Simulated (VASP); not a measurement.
# BaCuC: structure and properties in VASP, part 4 of 4

Wanted: the relaxed cell of BaCuC and its properties. The cell is invented: it takes the structure of a Materials Project entry for BaCuGe (space group 187 there), with some of its atoms replaced by other elements, volume scaled by an estimate. It may not be a known or stable phase.

VASP 6.6.1, plane waves and PAW; the level of theory is named at each step.

Still holding for the runs below: This run has no spin polarisation. Its electron count is odd, so without a moment it is a metal by construction. The k-mesh is coarse for a metal.

So far. Step 5 (Bands along the symmetry lines (LDA)): Of the bands kept, 2 cross the Fermi level on this path. Step 6 (Total and projected DOS (LDA)): The finer mesh and the other smearing move the Fermi level by -0.02 eV from the 9×9×6 run, a small shift, which tests the Fermi level alone. Of the states within 0.3 eV of the Fermi level, the largest shares in the PAW spheres are C p 23 %, Cu d 20 % and Ba d 8 %. The rest lies in smaller channels or between the spheres.

### Step 8. Bands along the symmetry lines (HSE06)

This step: HSE06; plane waves and PAW (Ba_sv, Cu, C); invented cell (VASP 6.6.1).

HSE06 mixes in a quarter of exact exchange at short range, at far higher cost; in semiconductors this cures much of the gap error, while metals seldom gain.

INCAR

```
SYSTEM = BaCuC
PREC = Accurate
ENCUT = 520
EDIFF = 1E-06
NELM = 100
ISMEAR = -1
SIGMA = 0.05
LREAL = .FALSE.
ALGO = Normal
LHFCALC = .TRUE.
AEXX = 0.25
GGA = PE
HFSCREEN = 0.2
LASPH = .TRUE.
NBANDS = 18
PRECFOCK = Fast
LORBIT = 11
LWAVE = .FALSE.
LCHARG = .FALSE.
```

POSCAR

```
BaCuC
1.0
    3.5817442111      0.0000000728      0.0000000000
   -1.7908724653      3.1018815743      0.0000000000
    0.0000000000      0.0000000000      4.5716183506
Ba Cu C
1 1 1
Direct
    0.0000000000      0.0000000000      0.0000000000
    0.3333333300      0.6666666700      0.5000000000
    0.6666666700      0.3333333300      0.5000000000
```

KPOINTS

```
Automatic mesh
0
Gamma
5 5 3
0 0 0
```

KPOINTS_OPT

```
Line mode
6
Line-mode
Reciprocal
  0.00000000   0.00000000   0.00000000 GAMMA
  0.50000000   0.00000000   0.00000000 M

  0.50000000   0.00000000   0.00000000 M
  0.33333333   0.33333333   0.00000000 K

  0.33333333   0.33333333   0.00000000 K
  0.00000000   0.00000000   0.00000000 GAMMA

  0.00000000   0.00000000   0.00000000 GAMMA
  0.00000000   0.00000000   0.50000000 A

  0.00000000   0.00000000   0.50000000 A
  0.50000000   0.00000000   0.50000000 L

  0.50000000   0.00000000   0.50000000 L
  0.33333333   0.33333333   0.50000000 H

  0.33333333   0.33333333   0.50000000 H
  0.00000000   0.00000000   0.50000000 A

  0.50000000   0.00000000   0.50000000 L
  0.50000000   0.00000000   0.00000000 M

  0.33333333   0.33333333   0.00000000 K
  0.33333333   0.33333333   0.50000000 H
```

Potentials, in the order of the species: Ba_sv, Cu and C (LDA family, release 64).

The WAVECAR or CHGCAR of an earlier step is read.

Launch:

```bash
$ mpirun -np 1 vasp_std
```

The program printed:

```text
[banner, memory and clock lines left out]
running    1 mpi-ranks, on    1 nodes
 distrk:  each k-point on    1 cores,    1 groups
 distr:  one band on    1 cores,    1 groups

 POSCAR found type information on POSCAR BaCuC
 POSCAR found :  3 types and       3 ions
 [... a notice as in an earlier step ...]

 LDA part: xc-table for (Slater+PW92), standard interpolation
 found WAVECAR, reading the header
 POSCAR, INCAR and KPOINTS ok, starting setup
 FFT: planning ... GRIDC
 FFT: planning ... GRID_SOFT
 FFT: planning ... GRID
 reading WAVECAR
 the WAVECAR file was read successfully
 initial charge from wavefunction
 entering main loop
       N       E                     dE             d eps       ncg     rms          rms(c)
DAV:   1    -0.136102259136E+02   -0.13610E+02   -0.16237E+00   636   0.337E+01    0.279E+00
DAV:   2    -0.134803802153E+02    0.12985E+00   -0.15429E+00   404   0.353E+01    0.151E+00
DAV:   3    -0.134639493769E+02    0.16431E-01   -0.31267E-01   394   0.179E+01    0.603E-01
DAV:   4    -0.134654146790E+02   -0.14653E-02   -0.34444E-02   568   0.422E+00    0.263E-01
DAV:   5    -0.134653036353E+02    0.11104E-03   -0.26734E-03   558   0.432E-01    0.133E-01
DAV:   6    -0.134650864245E+02    0.21721E-03   -0.97531E-04   498   0.702E-01    0.788E-02
DAV:   7    -0.134650363461E+02    0.50078E-04   -0.21135E-04   542   0.354E-01    0.381E-02
DAV:   8    -0.134650283065E+02    0.80397E-05   -0.48718E-05   554   0.110E-01    0.220E-02
DAV:   9    -0.134650277737E+02    0.53274E-06   -0.82921E-06   434   0.204E-02
   1 F= -.13465028E+02 E0= -.13456671E+02  d E =-.167126E-01
 Start KPOINTS_OPT (optional k-point list driver)
k-point batch [1-10\54]
       N       E                     dE             ncg
DAV:   1     0.123527682614E+04   -0.42521E+04      360
DAV:   2    -0.765822851072E+03   -0.20011E+04      392
DAV:   3    -0.952448507438E+03   -0.18663E+03      470
DAV:   4    -0.963001952880E+03   -0.10553E+02      566
DAV:   5    -0.963278745066E+03   -0.27679E+00      520
DAV:   6    -0.963284906366E+03   -0.61613E-02      576
DAV:   7    -0.963285050331E+03   -0.14397E-03      528
DAV:   8    -0.963285052980E+03   -0.26497E-05      432
DAV:   9    -0.963285053148E+03   -0.16794E-06      374
[...]
k-point batch [51-54\54]
       N       E                     dE             ncg
DAV:   1     0.579879599842E+04   -0.37511E+04      144
DAV:   2     0.502154925977E+04   -0.77725E+03      144
DAV:   3     0.494504902766E+04   -0.76500E+02      188
DAV:   4     0.494136932597E+04   -0.36797E+01      222
DAV:   5     0.494128821268E+04   -0.81113E-01      200
DAV:   6     0.494128636619E+04   -0.18465E-02      248
DAV:   7     0.494128631700E+04   -0.49189E-04      216
DAV:   8     0.494128631579E+04   -0.12104E-05      224
DAV:   9     0.494128631571E+04   -0.87714E-07      176
```

Elapsed: 55 min, on 1 MPI rank of AMD EPYC 7R43, shared host; peak memory 0.28 GiB.

Parts of OUTCAR (step 8):

```text
   k-points           NKPTS =     10   k-points in BZ     NKDIM =     75   number of bands    NBANDS=     18

   NELECT =      25.0000    total number of electrons

  exchange ACFDT corr.  =         0.00000000  see jH, gK, PRB 81, 115126

 E-fermi :   4.8663

 k-point     1 :       0.0000    0.0000    0.0000
  band No.  band energies     occupation
    ...
      7      -0.2561      2.00000
      8       0.4739      2.00000
      9       0.5923      2.00000
     10       0.5923      2.00000
     11       4.4440      1.99957
     12       6.0369      0.00000
     13       6.5421      0.00000
     14       6.5421      0.00000
     15       8.9961      0.00000
     16      10.0899      0.00000
    ...

 POSITION                                       TOTAL-FORCE (eV/Angst)
 -----------------------------------------------------------------------------------
      0.00000      0.00000      0.00000         0.000000     -0.000000      0.000000
     -0.00000      2.06792      2.28581         0.000000      0.000000      0.000000
      1.79087      1.03396      2.28581        -0.000000     -0.000000      0.000000
 -----------------------------------------------------------------------------------
    total drift:                               -0.000116      0.000029      0.000001

  FREE ENERGIE OF THE ION-ELECTRON SYSTEM (eV)
  ---------------------------------------------------
  free  energy   TOTEN  =       -13.4650277737 eV

  energy  without entropy=      -13.4483151475  energy(sigma->0) =      -13.45667146

[... 7 parts as in an earlier step ...]

[... 9 further parts left out ...]
```

The k-mesh is coarse for exact exchange; levels may shift by about 0.1 eV on a finer one.

This step gave:

| Property | Result |
| --- | --- |
| SCF cycles | 9 |
| free energy (TOTEN) | -13.47 eV |
| energy at zero smearing | -13.46 eV |
| Fermi energy | 4.866 eV |

The electronic bands at the labelled points (eV, zero at the Fermi level; # counts the bands kept):

```
    point     #5     #6     #7     #8    #9   #10   #11
        Γ  -4.27  -0.42   1.17   1.68  1.68  4.13  5.22
        M  -4.09  -3.22  -1.34   0.02  1.02  4.16  6.45
        K  -3.19  -3.13  -2.88  -0.50  1.44  4.31  4.63
        Γ  -4.27  -0.42   1.17   1.68  1.68  4.13  5.22
        A  -3.87  -3.10   2.42   2.42  2.48  4.11  4.11
        L  -3.66  -3.54  -1.03  -0.97  1.96  4.93  6.56
        H  -4.10  -3.31  -1.62  -0.01  2.87  5.73  6.70
        A  -3.87  -3.10   2.42   2.42  2.48  4.11  4.11
jump to L  -3.66  -3.54  -1.03  -0.97  1.96  4.93  6.56
        M  -4.09  -3.22  -1.34   0.02  1.02  4.16  6.45
jump to K  -3.19  -3.13  -2.88  -0.50  1.44  4.31  4.63
        H  -4.10  -3.31  -1.62  -0.01  2.87  5.73  6.70
```

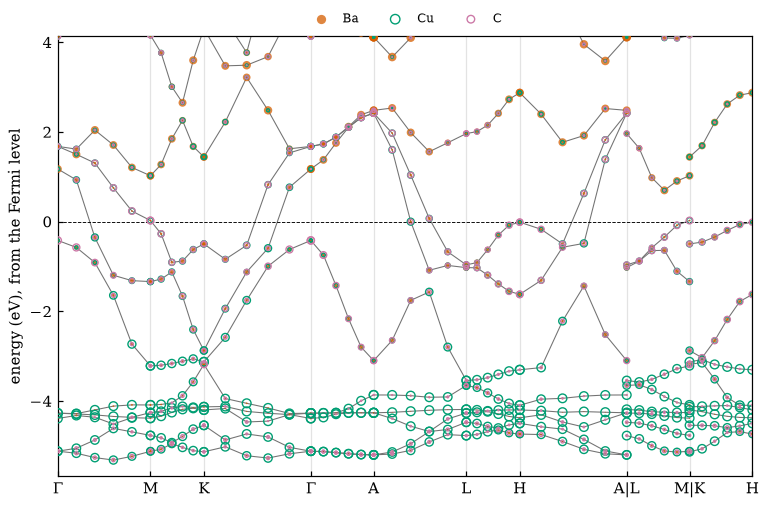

Electronic bands along the path; dots are coloured as in the legend, and their area grows with the weight.

There is no gap at this level.

### Step 9. Bands along the symmetry lines (LDA + SOC)

This step: LDA, spin-orbit coupling; plane waves and PAW (Ba_sv, Cu, C); invented cell (VASP 6.6.1).

Levels along the symmetry lines show where the bands peak and cross; KPOINTS_OPT computes them in the converged potential. Spin-orbit coupling needs spinors and the noncollinear program, where each band holds one electron.

INCAR

```
SYSTEM = BaCuC
PREC = Accurate
ENCUT = 520
EDIFF = 1E-06
NELM = 100
ISMEAR = -1
SIGMA = 0.05
LREAL = .FALSE.
ALGO = Normal
GGA = CA
LNONCOLLINEAR = .TRUE.
MAGMOM = 0 0 0 0 0 0 0 0 0
NBANDS = 36
GGA_COMPAT = .FALSE.
LASPH = .TRUE.
LSORBIT = .TRUE.
LMAXMIX = 4
LORBIT = 11
LWAVE = .FALSE.
LCHARG = .FALSE.
```

POSCAR is that of step 8.

KPOINTS

```
Automatic mesh
0
Gamma
7 7 5
0 0 0
```

Changes to KPOINTS_OPT since step 8:

```diff
@@ -1,3 +1,3 @@
 Line mode
-6
+16
 Line-mode
```

Launch:

```bash
$ mpirun -np 1 vasp_ncl
```

The program printed:

```text
[... set-up lines as in an earlier step ...]
 entering main loop
       N       E                     dE             d eps       ncg     rms          rms(c)
DAV:   1     0.235306388459E+03    0.23531E+03   -0.10928E+04  2592   0.168E+03
DAV:   2     0.120258161026E+02   -0.22328E+03   -0.20984E+03  2700   0.385E+02
DAV:   3    -0.175715431606E+02   -0.29597E+02   -0.27291E+02  3580   0.147E+02
DAV:   4    -0.199665988038E+02   -0.23951E+01   -0.23608E+01  4464   0.373E+01
DAV:   5    -0.200185545333E+02   -0.51956E-01   -0.51845E-01  3716   0.537E+00    0.209E+01
DAV:   6    -0.248912059216E+02   -0.48727E+01   -0.87147E+01  3700   0.272E+02    0.172E+01
DAV:   7    -0.159401143742E+02    0.89511E+01   -0.25691E+01  3608   0.181E+02    0.645E+00
DAV:   8    -0.153931119388E+02    0.54700E+00   -0.67575E+00  4064   0.543E+01    0.289E+00
DAV:   9    -0.154369477881E+02   -0.43836E-01   -0.11542E+00  4128   0.214E+01    0.119E+00
DAV:  10    -0.154223898222E+02    0.14558E-01   -0.15844E-01  3872   0.120E+01    0.530E-01
DAV:  11    -0.154196833179E+02    0.27065E-02   -0.25477E-02  4328   0.355E+00    0.126E-01
DAV:  12    -0.154199758004E+02   -0.29248E-03   -0.38809E-03  4488   0.114E+00    0.135E-01
DAV:  13    -0.154196776067E+02    0.29819E-03   -0.10907E-03  4236   0.888E-01    0.340E-02
DAV:  14    -0.154196945370E+02   -0.16930E-04   -0.23494E-04  4120   0.152E-01    0.273E-02
DAV:  15    -0.154196841921E+02    0.10345E-04   -0.24037E-05  3956   0.112E-01    0.146E-02
DAV:  16    -0.154196811886E+02    0.30035E-05   -0.96574E-06  4256   0.595E-02    0.223E-03
DAV:  17    -0.154196812136E+02   -0.25019E-07   -0.12031E-06  2184   0.158E-02
   1 F= -.15419681E+02 E0= -.15414350E+02  d E =-.106616E-01  mag=    -0.0000     0.0000    -0.0000
 Start KPOINTS_OPT (optional k-point list driver)
k-point batch [1-36\144]
       N       E                     dE             ncg
DAV:   1     0.640940340404E+04   -0.16122E+05     2592
DAV:   2    -0.141249898429E+04   -0.78219E+04     2736
DAV:   3    -0.242861474854E+04   -0.10161E+04     3244
DAV:   4    -0.250581775899E+04   -0.77203E+02     4376
DAV:   5    -0.250764602726E+04   -0.18283E+01     3592
DAV:   6    -0.250773751715E+04   -0.91490E-01     4284
DAV:   7    -0.250773931989E+04   -0.18027E-02     3672
DAV:   8    -0.250773936668E+04   -0.46791E-04     3776
DAV:   9    -0.250773936769E+04   -0.10104E-05     2496
DAV:  10    -0.250773936781E+04   -0.11889E-06     2000
[...]
k-point batch [109-144\144]
       N       E                     dE             ncg
DAV:   1     0.631879927539E+04   -0.24007E+05     2592
DAV:   2    -0.146288225442E+04   -0.77817E+04     2704
DAV:   3    -0.247723412559E+04   -0.10144E+04     3324
DAV:   4    -0.254854628669E+04   -0.71312E+02     4216
DAV:   5    -0.255090996297E+04   -0.23637E+01     3904
DAV:   6    -0.255097657824E+04   -0.66615E-01     4012
DAV:   7    -0.255097919035E+04   -0.26121E-02     4016
DAV:   8    -0.255097922635E+04   -0.35994E-04     3692
DAV:   9    -0.255097922743E+04   -0.10814E-05     2480
DAV:  10    -0.255097922757E+04   -0.14006E-06     1964
```

Wall time 8 min (1 MPI rank); peak memory 0.32 GiB.

OUTCAR, selected parts (step 9):

```text
   k-points           NKPTS =     36   k-points in BZ     NKDIM =     36   number of bands    NBANDS=     36

   NELECT =      25.0000    total number of electrons

 E-fermi :   4.9981

 k-point     1 :       0.0000    0.0000    0.0000
  band No.  band energies     occupation
    ...
     18       1.7308      1.00000
     19       1.8107      1.00000
     20       1.8107      1.00000
     21       4.6669      0.99867
     22       4.6669      0.99867
     23       5.4307      0.00017
     24       5.4307      0.00017
     25       6.0472      0.00000
     26       6.0472      0.00000
     27       6.1173      0.00000
    ...

  Total       -0.1854726     -0.1854727      0.1659949      0.0000000     -0.0000000      0.0000000
  in kB       -5.8506036     -5.8506041      5.2361907      0.0000006     -0.0000000      0.0000000
  external PRESSURE =      -2.1550057 kB  Pullay stress =       0.0000000 kB

  FREE ENERGIE OF THE ION-ELECTRON SYSTEM (eV)
  ---------------------------------------------------
  free  energy   TOTEN  =       -15.4196812136 eV

  energy  without entropy=      -15.4090196535  energy(sigma->0) =      -15.41435043

 Spin-Orbit-Coupling matrix elements
 Ion:    1  E_soc:     -0.4272800
 Ion:    2  E_soc:     -0.0135843
 Ion:    3  E_soc:     -0.0000334

 magnetization (x)
# of ion       s       p       d       tot
------------------------------------------
    1        0.000  -0.000  -0.000  -0.000
    2        0.000   0.000   0.000   0.000
    3        0.000   0.000   0.000   0.000
--------------------------------------------------
tot          0.000   0.000  -0.000   0.000

 magnetization (y)
# of ion       s       p       d       tot
------------------------------------------
    1        0.000  -0.000  -0.000  -0.000
    2       -0.000   0.000   0.000   0.000
    3        0.000   0.000   0.000   0.000
--------------------------------------------------
tot          0.000   0.000  -0.000   0.000

 magnetization (z)
# of ion       s       p       d       tot
------------------------------------------
    1        0.000   0.000  -0.000  -0.000
    2        0.000   0.000   0.000   0.000
    3       -0.000   0.000   0.000  -0.000
--------------------------------------------------
tot         -0.000   0.000   0.000   0.000

[... 7 parts as in an earlier step ...]

[... 10 further parts left out ...]
```

Numbers from this step:

| Item | Value |
| --- | --- |
| SCF cycles | 17 |
| bands | 36 |
| irreducible k-points | 36 |
| free energy (TOTEN) | -15.42 eV |
| energy at zero smearing | -15.41 eV |
| Fermi energy | 4.998 eV |
| pressure | -0.2155 GPa |

On-site spin-orbit energy by atom:

```
atom  on-site spin-orbit energy (eV)
 Ba1                          -0.427
 Cu2                          -0.014
  C3                           0.000
```

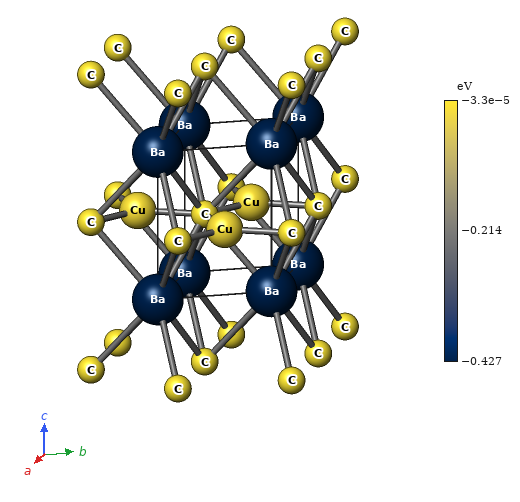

Atoms coloured by on-site spin-orbit energy. Some periodic images of atoms are drawn too.

The electronic bands at the labelled points (eV, zero at the Fermi level; # counts the bands kept):

```
    point    #15    #16    #17    #18   #19   #20   #21   #22
        Γ   0.43   0.43   1.05   1.05  1.12  1.12  3.14  3.14
        M  -1.16  -1.16  -0.24  -0.24  0.38  0.38  3.30  3.30
        K  -2.58  -2.38  -0.32  -0.29  0.72  0.75  3.34  3.43
        Γ   0.43   0.43   1.05   1.05  1.12  1.12  3.14  3.14
        A   1.62   1.62   1.71   1.71  1.76  1.76  3.19  3.19
        L  -1.08  -1.08  -1.05  -1.05  1.39  1.39  3.99  3.99
        H  -1.60  -1.57   0.02   0.15  1.90  2.23  4.78  4.86
        A   1.62   1.62   1.71   1.71  1.76  1.76  3.19  3.19
jump to L  -1.08  -1.08  -1.05  -1.05  1.39  1.39  3.99  3.99
        M  -1.16  -1.16  -0.24  -0.24  0.38  0.38  3.30  3.30
jump to K  -2.58  -2.38  -0.32  -0.29  0.72  0.75  3.34  3.43
        H  -1.60  -1.57   0.02   0.15  1.90  2.23  4.78  4.86
```

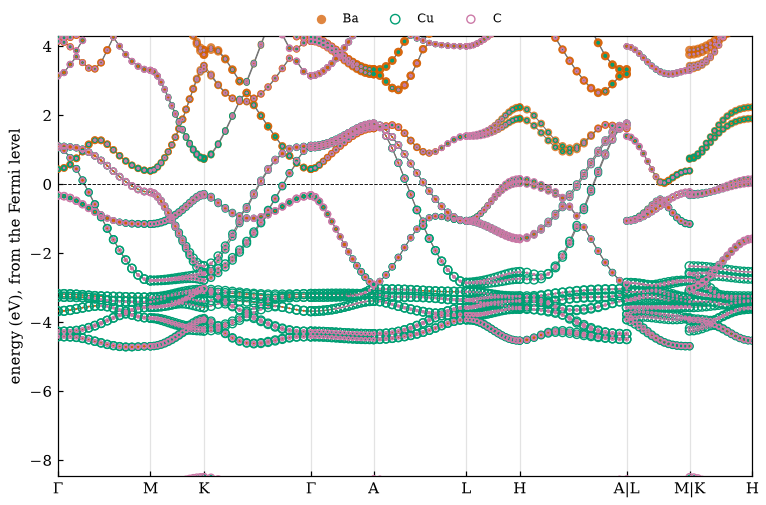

Electronic bands along the path; dots are coloured as in the legend, and their area grows with the weight.

There is no gap at this level.

### Step 10. Summary of results

| Property | Result |
| --- | --- |
| relaxed volume | 16.93 Å³/atom |
| relaxed conventional cell a, b, c | 3.582, 3.582, 4.572 Å; angles 90.0, 90.0, 120.0° |
| space group after relaxing, within 0.02 Å | P-6m2 (No. 187) |
| band gap | none, a metal |
| DOS at the Fermi level | 1.69 states/eV/cell |
| band gap (HSE06) | none, a metal |
| band gap (LDA + SOC) | none, a metal |

What this shows: With LDA, BaCuC relaxes to 16.93 Å³/atom in space group P-6m2 (held by the symmetry of the run) and comes out as a metal. Bands along the symmetry lines (LDA): Of the bands kept, 2 cross the Fermi level on this path. Bands along the symmetry lines (HSE06): Of the bands kept, 2 cross the Fermi level on this path. Bands along the symmetry lines (LDA + SOC): Of the bands kept, 4 cross the Fermi level on this path (spinor bands, one electron each). The other levels ran on the cell relaxed with LDA, and without spin-orbit coupling unless named. The k-sampling is coarse for a metal, so the Fermi level, pressures and the shape of the cell carry errors. With an odd electron count and no spin the cell is a metal by construction. No search among competing phases was made. All values are for a static lattice at zero temperature.

[Lines on the potential files, build, host, timing and source positions are cut from VASP's logs without a mark.]

[Logs are printed without paths, hosts, clocks, repeated set-up lines and the standing remarks that a program may print on its own settings, such as how far it seeks lower states.]

[Hosts, paths, dates, database ids (printed as entryN), source tags and the programs' standing remarks are cut or masked in the printed files.]

[A measured line is paired with the nearest computed mode of its activity, which favours agreement.]

[In band tables of VASP the shares of atoms and orbitals are scaled to a sum of 1 inside the atoms' spheres.]
